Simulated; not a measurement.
# CaHf: what a guessed cell relaxes into, part 2 of 3

Aim: relax a trial structure of CaHf and see where it ends.

DFT PBE, scalar-relativistic, plane waves, PAW.

## Step 3: Rough relaxation on the coarse mesh

input.yaml

```yaml
crystal:
  lattice:
    - [5.90721878, 0.0, 0.0]
    - [-2.95361011, 5.11580189, 0.0]
    - [0.0, 0.0, 14.0]
  atoms:
    - { symbol: Ca, position: [0.0, 0.0, 0.5] }
    - { symbol: Hf, position: [0.33333333, 0.66666667, 0.5] }
  periodic: [true, true, false]
basis:
  ecutwfc: 420
kpoints:
  mp_grid: { grid: [3, 3, 1] }
hamiltonian:
  xc: pbe
scf:
  occupations: { method: gaussian, width: 0.1 }
  lower_state_search: "off"
output:
  forces: true
  stress: true
  eigenvalues: true
relax:
  adjacent_minimum: "off"
  f_tol: 0.04
  max_steps: 70
  cell: { stress_2d_tol: 0.16 }
```

On the command line:

```sh
$ dft run input.yaml --threads 1 --pin off --max-ram 2048MiB --backend cpu --events-out ev --progress --plain --runs-dir out
```

The program printed:

```text
Warning: crystal.periodic: the lattice vector that does not repeat stood 0.000° off the slab's normal, 14.000 Å along it as the deck builds it. The run solves the slab on a vector along the normal, 23.800 Å long, with every atom where it was (on the deck's vector they left 14.00 Å outside them, and the widest stretch free of ions among them is 0.00 Å). A fractional position that the run reports is one of the run's cell, which starts as this one, and not of the deck's: it goes into a deck with that cell's vectors. The slab on that cell runs as it stands in a deck that lists each atom with its symbol and moment, types crystal.periodic and leaves out crystal.checkpoint, crystal.saddle_side, crystal.structure_sha256, crystal.space_group, crystal.setting, crystal.reduce_to_primitive, crystal.supercell, crystal.defects and each atom's wyckoff. Where those keys changed the vectors of the plane, lay the indices of each lattice_plane and lattice_line anew on these rows. Along the normal they count this vector already. An outside_sphere can name other atoms there (type this run's as sites). In the order of the run's atom list the slab is: crystal.lattice: [[5.90721878, 0.0, 0.0], [-2.95361011, 5.11580189, 0.0], [0.0, -0.0, 23.8]]; position: [0.0, 0.0, 0.2941176470588235]; position: [0.3333333299999999, 0.66666667, 0.2941176470588235];
Warning: the atoms were moved onto the symmetric positions of the space group found under crystal.symmetry.tolerance 1.0e-5 (fractional; no operation is sought that the atoms, as they stand in a round, miss by more than twice it, and no atom is moved by as much as it), and the run uses the moved positions. Before a round's move an operation carried an atom to 2.95e-8 Å from where it should land, the largest such distance. Atom 1 (counting from 0) moved farthest, by 3.41e-8 Å; the longest move in fractions of the cell, of whichever atom, is 4.7e-4 of the tolerance, in 1 round. To run the atoms as typed, lower crystal.symmetry.tolerance until the operations that they miss are no longer found, or set crystal.symmetry.detect: false (a key that needs symmetry detection or time reversal refuses this as the deck is read). The cell that the run holds for the slab and the positions used, fractions of it, in the order of the run's atom list, to be typed as slab_cell_height_set says: crystal.lattice: [[5.907218988312315, 4.156921940463353e-7, 0.0], [-2.953609854156157, 5.115801501750179, 0.0], [0.0, 0.0, 23.8]]; position: [-5.551115123125783e-17, -2.7755575615628914e-17, 0.2941176470588235]; position: [0.33333333333333326, 0.6666666666666666, 0.2941176470588235]; The lattice was moved too: crystal.lattice misses the space group found at crystal.symmetry.tolerance 1.0e-5 in a digit that the deck types, which is why this is a warning: making the lattice exact moves one of its numbers by a whole unit of that number's last typed decimal, or more. The operation that it misses by the most changes a squared length by the fraction 2.81e-7. The run uses the lattice that is a stretch of the typed one, with no rotation, onto the one that keeps every operation to a double's rounding (on a very oblique basis the stretch itself rounds by more); the deck's lattice vector that moved farthest moved by 4.65e-7 Å. To run the lattice as typed, set crystal.symmetry.tolerance under 1.85e-8, the least fraction by which an operation that the lattice misses changes a squared length (the same key also sets how far an atom may lie from its image, so lowering it can lose operations that the atoms keep only within it), or set crystal.symmetry.detect: false, as for the atoms. crystal.lattice made exact, in Å and degrees: [[5.907218988312315, 4.156921940463353e-7, 0.0], [-2.953609854156157, 5.115801501750179, 0.0], [0.0, 0.0, 23.8]]. It is of the cell that the run set for the slab: pasted over the deck's crystal.lattice together with the atoms' positions on it (this notice's atoms.positions_frac where the atoms moved, else slab_cell_height_set's deck.positions_frac) it runs the same cell (given as lengths and angles, that cell in the form's own orientation, a rigid turn of the misfit's size from the one run here, for which a checkpoint.post_process_only pass over this run's state can be refused: where this run relaxes nothing, give such a pass this deck's own crystal.lattice, as typed; behind a relaxation, as crystal.lattice, the state's own cell, identity.cell in its checkpoint.json), and a matrix so pasted ends this notice, except on a very skew basis of the lattice, where the rounding of the pasted numbers themselves can read as a misfit: the cell is then moved again, and that move is told again. The lattice as run is in this notice's lattice.as_run_ang field (Run.prep()["deck_notices"] in Python, the deck_notice line of an events file, deck_notices of dft run --dry-run=json, or deck_notices in record.json in the deck's checkpoint.write directory).
Warning: RAYON_NUM_THREADS=1 ignored (pool sized by the plan → 1); use --threads N
crystal.periodic: the lattice vector that does not repeat stood 0.000° off the slab's normal, 14.000 Å along it as the deck builds it. The run solves the slab on a vector along the normal, 23.800 Å long, with every atom where it was (on the deck's vector they left 14.00 Å outside them, and the widest stretch free of ions among them is 0.00 Å). A fractional position that the run reports is one of the run's cell, which starts as this one, and not of the deck's: it goes into a deck with that cell's vectors. The slab on that cell runs as it stands in a deck that lists each atom with its symbol and moment, types crystal.periodic and leaves out crystal.checkpoint, crystal.saddle_side, crystal.structure_sha256, crystal.space_group, crystal.setting, crystal.reduce_to_primitive, crystal.supercell, crystal.defects and each atom's wyckoff. Where those keys changed the vectors of the plane, lay the indices of each lattice_plane and lattice_line anew on these rows. Along the normal they count this vector already. An outside_sphere can name other atoms there (type this run's as sites). In the order of the run's atom list the slab is: crystal.lattice: [[5.90721878, 0.0, 0.0], [-2.95361011, 5.11580189, 0.0], [0.0, -0.0, 23.8]]; position: [0.0, 0.0, 0.2941176470588235]; position: [0.3333333299999999, 0.66666667, 0.2941176470588235];
Engine: dft, aarch64-unknown-linux-gnu
Pseudopotentials: kind: paw
Pseudopotential: Ca, paw, valence charge 10, recommended cutoff 420 eV (normal), Ca.paw
Pseudopotential: Hf, paw, valence charge 26, recommended cutoff 420 eV (normal), Hf.paw
Functional definition: PBE
  parameter kappa = 0.804
  parameter beta = 0.06672455060314922
  exchange = pbe_x(kappa = kappa, mu = beta*pi^2/3)
  correlation = pbe_c(beta = beta)
Crystal: 2 atoms, lattice volume = 719.240 Å³
Basis set: ecut = 420 eV, 14011 PW (Γ), exchange–correlation on 80×80×320 points (8 copies of the dense FFT grid, shifted against one another)
Bands: 22, of which v1, the nominal top of the filled ones, is band 18 counted from 1 (17 counted from 0)
Symmetry: 12 space group operations
Space group: P-6m2 (ITA 187), of the structure as read, at distance tolerance 9.0e-5 Å
k-points: 3 of 9 (time reversal used)
Non-local potential: Ca, projectors of the file, l = 0: 3, l = 1: 2, l = 2: 2
Non-local potential: Hf, projectors of the file, l = 0: 3, l = 1: 2, l = 2: 2, l = 3: 3
PAW form: soft (Blöchl's): semilocal exchange-correlation on the pseudo side does not see the compensation charge
PAW one-centre angular grid: Ca, 110 points (default); XC on 64 Gauss nodes
PAW one-centre angular grid: Hf, 590 points (default); XC on 64 Gauss nodes
Initial density: superposition of atomic densities (neutral atoms: chi_scale 0, normalization atom), corrected by the library's trained network
Initial wavefunctions: pseudopotential atomic-orbital guess
Functional: x = pbe(κ = 0.804, μ = 0.2195149727645171), c = pbe(β = 0.06672455060314922)
SCF iter   1: F=—  HF=-17531.636309 eV  |F-HF|=—  |Δ(HF+E_count)|=         —  Δρ=2.58e-3  dr2=1.60e-1  ethr=1.77e-3  ⟨swp⟩=11.3  Hψ=396  notcnv=0
preconditioner: auto → LDOS  [metal: Δε(μ)=0.019 eV  Ē_g=1.331 eV  σ=0.100 eV  W_gap=0.11  n_scr=66 (ndim 8)  ℏωp=3.4 eV  f_vac=0.774  D(μ)=18.78/eV (n_scr^D=112)  β→1.0]
SCF iter   2: F=—  HF=-17531.618582 eV  |F-HF|=—  |Δ(HF+E_count)|=   1.77e-2  Δρ=1.21e-3  dr2=3.65e-2  ethr=4.45e-4  ⟨swp⟩=2.0  Hψ=109  notcnv=0
SCF iter   3: F=—  HF=-17531.627358 eV  |F-HF|=—  |Δ(HF+E_count)|=   8.78e-3  Δρ=1.17e-3  dr2=3.56e-2  ethr=1.01e-4  ⟨swp⟩=2.0  Hψ=105  notcnv=0
SCF iter   4: F=—  HF=-17531.623628 eV  |F-HF|=—  |Δ(HF+E_count)|=   3.73e-3  Δρ=5.26e-4  dr2=5.83e-3  ethr=9.89e-5  ⟨swp⟩=2.0  Hψ=95  notcnv=0
SCF iter   5: F=—  HF=-17531.625328 eV  |F-HF|=—  |Δ(HF+E_count)|=   1.70e-3  Δρ=4.06e-4  dr2=3.24e-3  ethr=1.62e-5  ⟨swp⟩=2.7  Hψ=100  notcnv=0
SCF iter   6: F=—  HF=-17531.625481 eV  |F-HF|=—  |Δ(HF+E_count)|=   1.53e-4  Δρ=1.90e-4  dr2=5.27e-4  ethr=8.99e-6  ⟨swp⟩=2.3  Hψ=82  notcnv=0
SCF iter   7: F=—  HF=-17531.625502 eV  |F-HF|=—  |Δ(HF+E_count)|=   2.09e-5  Δρ=6.57e-5  dr2=5.38e-5  ethr=1.46e-6  ⟨swp⟩=2.3  Hψ=101  notcnv=0
SCF iter   8: F=—  HF=-17531.625590 eV  |F-HF|=—  |Δ(HF+E_count)|=   8.81e-5  Δρ=1.72e-5  dr2=4.16e-6  ethr=1.49e-7  ⟨swp⟩=3.0  Hψ=104  notcnv=0
SCF iter   9: F=—  HF=-17531.625595 eV  |F-HF|=—  |Δ(HF+E_count)|=   5.39e-6  Δρ=6.07e-6  dr2=6.51e-7  ethr=1.15e-8  ⟨swp⟩=4.0  Hψ=140  notcnv=0
SCF iter  10: F=-17531.625596 eV  HF=-17531.625596 eV  |F-HF|=5.79e-8  |Δ(HF+E_count)|=   8.23e-7  Δρ=2.97e-6  dr2=8.97e-8  ethr=2.78e-10  ⟨swp⟩=6.7  Hψ=365  notcnv=0
SCF 1 converged in 10 iterations: F = -17531.625596 eV  dr2 = 8.97e-8
relax step   1: F+E_penalty+E_count = -17531.62559591 eV  Δ(F+E_penalty+E_count) = +0.000e0 eV  max|allowed force component| = 7.401e-17 eV/Å  Δτ_max = 0.0000 Å  P = -0.351 N/m  Ω = 719.240 Å³  fix = [c, alpha, beta]  reactions: c -0.000 N/m  (10 SCF iters, dr2 threshold 1.00e-7 eV, accepted)
Crystal: 2 atoms, lattice volume = 711.489 Å³
Basis set: ecut = 420 eV, 13891 PW (Γ), exchange–correlation on 80×80×320 points (8 copies of the dense FFT grid, shifted against one another)
Initial density: handed on by an earlier stage of this run
Initial wavefunctions: those handed on with the density
iter 1 solved again at ethr=4.56e-6 eV; its pass at ethr=3.10e-3 eV (dr2=1.64e-3 eV) is discarded
SCF iter   1: F=—  HF=-17531.632454 eV  |F-HF|=—  |Δ(HF+E_count)|=         —  Δρ=3.21e-4  dr2=1.96e-3  ethr=4.56e-6  ⟨swp⟩=3.0  Hψ=440  notcnv=0
preconditioner: auto → LDOS  [metal: Δε(μ)=0.018 eV  Ē_g=1.310 eV  σ=0.100 eV  W_gap=0.10  n_scr=66 (ndim 8)  ℏωp=3.4 eV  f_vac=0.775  D(μ)=19.70/eV (n_scr^D=136)  β→1.0]
SCF iter   2: F=—  HF=-17531.632230 eV  |F-HF|=—  |Δ(HF+E_count)|=   2.24e-4  Δρ=3.25e-4  dr2=8.07e-4  ethr=4.56e-6  ⟨swp⟩=1.7  Hψ=72  notcnv=0
SCF iter   3: F=—  HF=-17531.632152 eV  |F-HF|=—  |Δ(HF+E_count)|=   7.78e-5  Δρ=6.44e-5  dr2=1.13e-4  ethr=2.24e-6  ⟨swp⟩=1.3  Hψ=67  notcnv=0
SCF iter   4: F=—  HF=-17531.632196 eV  |F-HF|=—  |Δ(HF+E_count)|=   4.40e-5  Δρ=3.78e-5  dr2=3.63e-5  ethr=3.15e-7  ⟨swp⟩=2.0  Hψ=73  notcnv=0
SCF iter   5: F=—  HF=-17531.632201 eV  |F-HF|=—  |Δ(HF+E_count)|=   4.75e-6  Δρ=2.16e-5  dr2=1.25e-5  ethr=1.01e-7  ⟨swp⟩=3.0  Hψ=101  notcnv=0
SCF iter   6: F=—  HF=-17531.632201 eV  |F-HF|=—  |Δ(HF+E_count)|=   1.99e-7  Δρ=9.69e-6  dr2=1.89e-6  ethr=3.47e-8  ⟨swp⟩=2.0  Hψ=95  notcnv=0
SCF iter   7: F=—  HF=-17531.632201 eV  |F-HF|=—  |Δ(HF+E_count)|=   2.49e-7  Δρ=7.91e-6  dr2=1.75e-6  ethr=5.25e-9  ⟨swp⟩=3.3  Hψ=153  notcnv=0
SCF iter   8: F=—  HF=-17531.632201 eV  |F-HF|=—  |Δ(HF+E_count)|=   9.11e-8  Δρ=3.78e-6  dr2=3.86e-7  ethr=4.87e-9  ⟨swp⟩=2.3  Hψ=93  notcnv=0
SCF iter   9: F=-17531.632201 eV  HF=-17531.632201 eV  |F-HF|=1.36e-8  |Δ(HF+E_count)|=   1.84e-8  Δρ=1.21e-6  dr2=2.95e-8  ethr=5.56e-10  ⟨swp⟩=6.3  Hψ=274  notcnv=0
SCF 2 converged in 9 iterations: F = -17531.632201 eV  dr2 = 2.95e-8
relax step   2: F+E_penalty+E_count = -17531.63220099 eV  Δ(F+E_penalty+E_count) = -6.605e-3 eV  max|allowed force component| = 9.714e-17 eV/Å  Δτ_max = 0.0000 Å  P = -0.291 N/m  Ω = 711.489 Å³  energy of the carried Pulay correction = +7.252e-5 eV  fix = [c, alpha, beta]  reactions: c -0.000 N/m  (9 SCF iters, dr2 threshold 2.00e-7 eV, accepted)
Crystal: 2 atoms, lattice volume = 675.268 Å³
Basis set: ecut = 420 eV, 13291 PW (Γ), exchange–correlation on 80×80×320 points (8 copies of the dense FFT grid, shifted against one another)
iter 1 solved again at ethr=8.77e-5 eV; its pass at ethr=3.10e-3 eV (dr2=3.16e-2 eV) is discarded
SCF iter   1: F=—  HF=-17531.651304 eV  |F-HF|=—  |Δ(HF+E_count)|=         —  Δρ=1.37e-3  dr2=3.31e-2  ethr=8.77e-5  ⟨swp⟩=2.3  Hψ=440  notcnv=0
preconditioner: auto → LDOS  [metal: Δε(μ)=0.109 eV  Ē_g=1.617 eV  σ=0.100 eV  W_gap=0.44  n_scr=66 (ndim 8)  ℏωp=3.5 eV  f_vac=0.774  D(μ)=17.72/eV (n_scr^D=94)  β→1.0]
SCF iter   2: F=—  HF=-17531.645799 eV  |F-HF|=—  |Δ(HF+E_count)|=   5.51e-3  Δρ=1.09e-3  dr2=8.51e-3  ethr=8.77e-5  ⟨swp⟩=2.3  Hψ=91  notcnv=0
SCF iter   3: F=—  HF=-17531.645690 eV  |F-HF|=—  |Δ(HF+E_count)|=   1.09e-4  Δρ=2.75e-4  dr2=2.05e-3  ethr=2.36e-5  ⟨swp⟩=2.0  Hψ=113  notcnv=0
SCF iter   4: F=—  HF=-17531.645778 eV  |F-HF|=—  |Δ(HF+E_count)|=   8.79e-5  Δρ=1.55e-4  dr2=4.44e-4  ethr=5.68e-6  ⟨swp⟩=2.0  Hψ=96  notcnv=0
SCF iter   5: F=—  HF=-17531.645707 eV  |F-HF|=—  |Δ(HF+E_count)|=   7.07e-5  Δρ=1.13e-4  dr2=2.89e-4  ethr=1.23e-6  ⟨swp⟩=2.7  Hψ=101  notcnv=0
SCF iter   6: F=—  HF=-17531.645741 eV  |F-HF|=—  |Δ(HF+E_count)|=   3.34e-5  Δρ=6.00e-5  dr2=8.09e-5  ethr=8.02e-7  ⟨swp⟩=1.7  Hψ=74  notcnv=0
SCF iter   7: F=—  HF=-17531.645776 eV  |F-HF|=—  |Δ(HF+E_count)|=   3.54e-5  Δρ=3.39e-5  dr2=3.07e-5  ethr=2.25e-7  ⟨swp⟩=2.0  Hψ=81  notcnv=0
SCF iter   8: F=—  HF=-17531.645774 eV  |F-HF|=—  |Δ(HF+E_count)|=   2.42e-6  Δρ=1.37e-5  dr2=4.23e-6  ethr=8.52e-8  ⟨swp⟩=2.0  Hψ=78  notcnv=0
SCF iter   9: F=—  HF=-17531.645775 eV  |F-HF|=—  |Δ(HF+E_count)|=   8.64e-7  Δρ=5.46e-6  dr2=5.60e-7  ethr=1.18e-8  ⟨swp⟩=3.3  Hψ=108  notcnv=0
SCF iter  10: F=-17531.645775 eV  HF=-17531.645775 eV  |F-HF|=2.82e-8  |Δ(HF+E_count)|=   7.26e-9  Δρ=1.31e-6  dr2=1.59e-8  ethr=5.56e-10  ⟨swp⟩=7.7  Hψ=308  notcnv=0
SCF 3 converged in 10 iterations: F = -17531.645775 eV  dr2 = 1.59e-8
relax step   3: F+E_penalty+E_count = -17531.64577457 eV  Δ(F+E_penalty+E_count) = -1.357e-2 eV  max|allowed force component| = 8.789e-17 eV/Å  Δτ_max = 0.0000 Å  P = +0.020 N/m  Ω = 675.268 Å³  energy of the carried Pulay correction = +4.221e-4 eV  fix = [c, alpha, beta]  reactions: c +0.000 N/m  (10 SCF iters, dr2 threshold 2.00e-7 eV, accepted)
Initial wavefunctions: pseudopotential atomic-orbital guess (no wavefunctions were taken with the density)
iter 1 solved again at ethr=1.61e-6 eV; its pass at ethr=3.10e-3 eV (dr2=5.80e-4 eV) is discarded
SCF iter   1: F=—  HF=-17531.645345 eV  |F-HF|=—  |Δ(HF+E_count)|=         —  Δρ=2.23e-5  dr2=5.40e-7  ethr=1.61e-6  ⟨swp⟩=6.0  Hψ=623  notcnv=0
eigensolver tolerance schedule: the retry pair's looser diagonalisation over-reported the residual by 1072.21 of it (diagonalisation noise at 1.26 of the residual, at the tolerance the schedule requests for it); recorded, not acted on — ethr = c·dr2/N_el stays at c = 1.0e-1
preconditioner: auto → LDOS  [metal: Δε(μ)=0.029 eV  Ē_g=1.325 eV  σ=0.100 eV  W_gap=0.16  n_scr=66 (ndim 8)  ℏωp=3.5 eV  f_vac=0.775  D(μ)=17.29/eV (n_scr^D=94)  β→1.0]
SCF iter   2: F=—  HF=-17531.645369 eV  |F-HF|=—  |Δ(HF+E_count)|=   2.39e-5  Δρ=1.91e-5  dr2=3.53e-6  ethr=1.50e-9  ⟨swp⟩=5.7  Hψ=241  notcnv=0
SCF iter   3: F=—  HF=-17531.645366 eV  |F-HF|=—  |Δ(HF+E_count)|=   2.95e-6  Δρ=3.77e-6  dr2=1.64e-7  ethr=1.50e-9  ⟨swp⟩=3.7  Hψ=174  notcnv=0
SCF iter   4: F=—  HF=-17531.645366 eV  |F-HF|=—  |Δ(HF+E_count)|=   6.40e-8  Δρ=6.37e-7  dr2=3.23e-9  ethr=4.54e-10  ⟨swp⟩=2.7  Hψ=131  notcnv=0
SCF iter   5: F=—  HF=-17531.645366 eV  |F-HF|=—  |Δ(HF+E_count)|=   3.66e-9  Δρ=2.20e-7  dr2=5.27e-10  ethr=8.98e-12  ⟨swp⟩=3.0  Hψ=140  notcnv=0
SCF iter   6: F=-17531.645366 eV  HF=-17531.645366 eV  |F-HF|=3.78e-10  |Δ(HF+E_count)|=   1.08e-9  Δρ=1.21e-7  dr2=2.03e-10  ethr=1.00e-12  ⟨swp⟩=7.7  Hψ=306  notcnv=0
SCF 4 converged in 6 iterations: F = -17531.645366 eV  dr2 = 2.03e-10
relax step   4: F+E_penalty+E_count = -17531.64536610 eV  Δ(F+E_penalty+E_count) = +4.085e-4 eV  max|allowed force component| = 9.252e-17 eV/Å  Δτ_max = 0.0000 Å  P = +0.020 N/m  Ω = 675.268 Å³  fix = [c, alpha, beta]  reactions: c +0.000 N/m  stress off target by 1.95e-2 N/m on what of the cell is left free  SCF on the basis re-selected at this cell (its energy is not comparable with the rows above)  (6 SCF iters)
basis re-selected at this cell: Δ(F+E_penalty+E_count) = +4.085e-4 eV, ΔP = -0.000 N/m vs the last step (what re-selecting the basis moved, of the pressure what is left beyond the Pulay correction that the steps carried, after the strain that the cell walked since its last selection, with what the two solves' SCF thresholds leave and, on support functions, any second-order correction that the steps lacked; it is no measure of the basis error at this ecutwfc). This SCF's stress stands 1.95e-2 N/m from its target on what of the cell is left free (relax.cell.stress_2d_tol is 1.60e-1 N/m) and its largest allowed force component is 9.25e-17 eV/Å (relax.f_tol is 4.00e-2 eV/Å): within both
SCF converged after 6 iterations
Free energy (F): -17531.645366 eV
Harris-Foulkes:  -17531.645366 eV  (|F-HF|=3.78e-10)
Internal energy: -17531.558927 eV  (E = F + TS)
E sigma→0 (E₀):  -17531.602146 eV
Entropy (-TS):   -0.086440 eV (-43.220 meV/atom)
Fermi energy:    -3.154603 eV
--- Per-component energies (eV) ---
  E_band       = -852.316118
  E_kinetic    = 697.605729
  E_local      = -30712.108393  (includes V_loc(G=0)·N_el)
  E_nonlocal   = -1180.653841
  E_hartree    = 14707.091434
  E_xc         = -431.171708
  E_vxc        = -428.813868  (∫ρ·V_xc dr)
  E_paw        = -7785.682421  (= ΣΔE_a)
  E_vpaw       = 1357.470404  (= ΣTr[D̂ρ^β])
  E_aug_tail   = -0.000008  (compensation charges beyond the density's cutoff)
  E_ewald      = 7173.360281
  E_smearing   = -0.086440  (= −TS)
  E_closure    = -0.000000  (closes the sum)
  Σ components = -17531.645366   (vs F -17531.645366, Δ=0.00e0)
--- Forces (eV/Å), atoms counted from 1 ---
  atom   1  Ca    -0.00000000     0.00000000     0.00000000
  atom   2  Hf     0.00000000     0.00000000     0.00000000
  max |Σ_I F_I| component: 1.11e-16 eV/Å
--- 2D stress c σ (N/m, compression-positive) ---
        0.019541       0.000000       0.000000
        0.000000       0.019541       0.000000
        0.000000       0.000000       0.000000
  P = ½ c Tr σ = 0.0195 N/m
--- Band table (eV) ---
  k-point 0: bands = ["-66.7219", "-45.2200", "-35.5668", "-35.2068", "-35.2068", "-26.3201", "-26.1818", "-26.1818", "-16.7908", "-16.7591", "-16.7591", "-16.6736", "-16.6736", "-16.5736", "-16.5730", "-6.5642", "-3.0408", "-2.9788", "-2.9788", "-2.8487", "-2.8487", "-2.7999"]
  k-point 1: bands = ["-66.7219", "-45.2201", "-35.5667", "-35.2070", "-35.2063", "-26.3202", "-26.1839", "-26.1812", "-16.7908", "-16.7592", "-16.7590", "-16.6735", "-16.6735", "-16.5734", "-16.5731", "-5.9262", "-3.5299", "-3.1668", "-3.1375", "-2.9937", "-2.9564", "-2.8012"]
  k-point 2: bands = ["-66.7219", "-45.2201", "-35.5667", "-35.2072", "-35.2059", "-26.3202", "-26.1849", "-26.1809", "-16.7908", "-16.7592", "-16.7590", "-16.6735", "-16.6735", "-16.5734", "-16.5730", "-5.3608", "-4.0327", "-3.6137", "-3.2691", "-3.0432", "-2.7446", "-2.5114"]
--- Relaxed structure (3 steps of the walk, 3 accepted, 1 SCFs on fresh bases) ---
  F+E_penalty+E_count = -17531.64536610 eV   max|allowed force component| = 9.252e-17 eV/Å   (the final SCF, on the basis selected at the relaxed cell)
  cell:  # Å, volume = 675.2678 Å³
    - [5.723796940047504, 4.0278474742651695e-7, 0.0]
    - [-2.861898818845575, 4.9569533547924, 0.0]
    - [0.0, 0.0, 23.8]
  atoms:
    - { symbol: Ca, position: [-5.551115123125784e-17, -2.7755575615628914e-17, 0.29411764705882354] }
    - { symbol: Hf, position: [0.33333333333333326, 0.6666666666666667, 0.29411764705882354] }
```

Wall time 21 s (1 thread of Arm Neoverse V2, shared host); peak memory 0.6 GiB.

Step by step:

```
step  energy from step 1 (eV/cell)  largest force component (eV/Å)  area (Å²)
   1                        0.0000                          0.0000     30.220
   2                       -0.0066                          0.0000     29.895
   3                       -0.0202                          0.0000     28.373
   4                       -0.0198                          0.0000     28.373
```

Step 1 is the start. The plane-wave basis is chosen anew at step 4, where the geometry repeats and the energy can jump. The program itself set the box along c to 23.8 Å, to cut off the images.

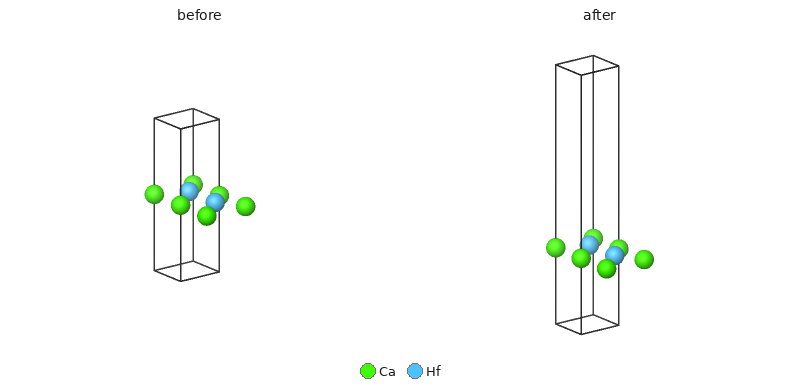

The sheet before (left) and after (right) the relaxation, at one scale.

```
                                                before           after
                                 a (Å)           5.907           5.724
                                 b (Å)           5.907           5.724
                                 γ (°)           120.0           120.0
                        area (Å²/atom)           15.11           14.19
thickness between outermost nuclei (Å)            0.00            0.00
                 shortest distance (Å)           3.411           3.305
                           layer group  p-6m2 (No. 78)  p-6m2 (No. 78)
```

(Continued in part 3 of 3.)
